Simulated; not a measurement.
# ²⁷Al MAS NMR of AlN at two fields

AlN (space group P6₃mc, No. 186). The field gradients at the nuclei come from a PBE calculation by the program. ²⁷Al has spin 5/2. Drawn is its central transition under fast spinning, to second order in the quadrupolar coupling, with 0.25 ppm of broadening; dotted lines mark the isotropic shift.

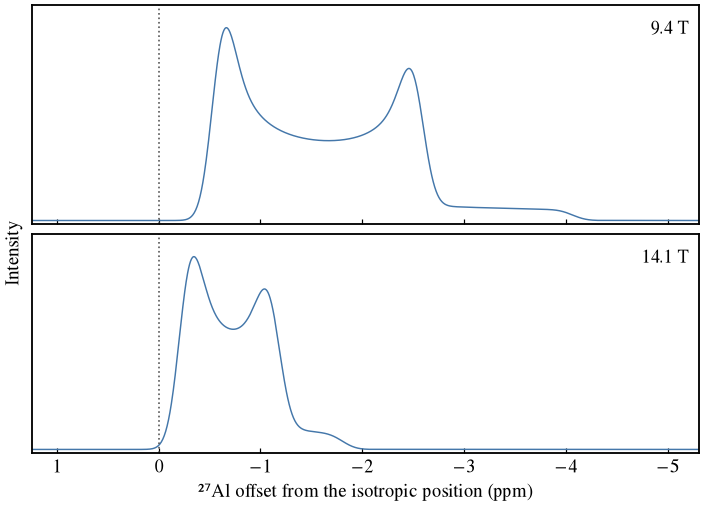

| site | neighbours | atoms in the computed cell | C_Q (MHz) | η |
| --- | --- | --- | --- | --- |
| Al | four N at 1.89 to 1.90 Å | 2 | 1.72 | 0.00 |

The steps and horns of the line aren't separate sites; they belong to crystallites turned differently against the field. The second-order effect pulls the line to the right of its isotropic position, the centre of gravity of Al by 1.6 ppm at 9.4 T and by 0.7 ppm at 14.1 T. In ppm it falls with the square of the field, so the width shrinks by the same factor, 2.2.

Run time: 0.74 s on 4 threads of Intel Xeon 6975P-C (Granite Rapids), shared host (SCF and fields at the nuclei, PBE, AlN, 4 atoms, k-mesh 8×8×4, cutoff 420 eV).
